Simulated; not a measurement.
# Electron bands of HgSe

A single layer of HgSe with a square cell, 3.2 Å from its lowest to its highest nuclei, with a = 4.562 Å in the plane. The plot shows bands taken from a PBE calculation by the program (a plane-wave cutoff of 420 eV and 6 × 6 × 1 k-points). Zero is the top of the valence band.

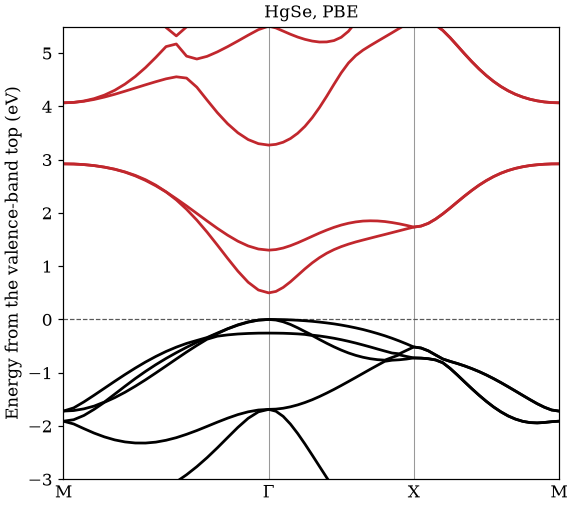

**Where on the path is the highest filled state?** At Γ.

**Where does the lowest empty state lie?** At Γ.

**Is the gap on this path direct, and how large is it?** Direct, 0.50 eV.

Spin–orbit coupling is left out.

Measured cost: 4.5 s on 4 threads of Intel Xeon Platinum 8559C (Emerald Rapids), shared host (SCF and bands, PBE, HgSe, 4 atoms, k-mesh 6×6×1, cutoff 420 eV).
